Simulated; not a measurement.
# KTe seen along its three axes

KTe (space group P6₃/mmc, No. 194); a = 5.434 Å and c = 11.682 Å. Cell and atoms were relaxed with LDA.

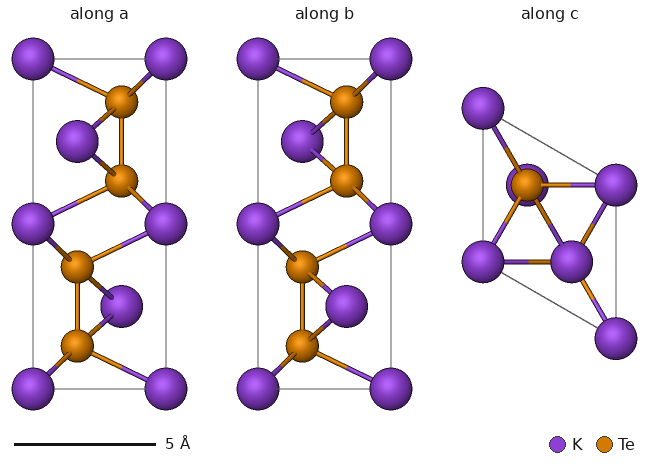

Down c the outline of the cell is a rhombus with angles of 60° and 120°, 5.43 Å on a side. The other two views show the cell's height c = 11.68 Å.

Atoms that lie behind one another merge in such a view: the 18 balls drawn show at 12 places down a, 12 places down b and 6 places down c.

The run says nothing on whether this crystal structure is the stable one.

Cost of the run (cell relaxation, LDA, KTe, 8 atoms, k-mesh 6×6×3, cutoff 420 eV): 45 s of wall time on 1 thread of Intel Xeon Platinum 8488C (Sapphire Rapids), shared host.
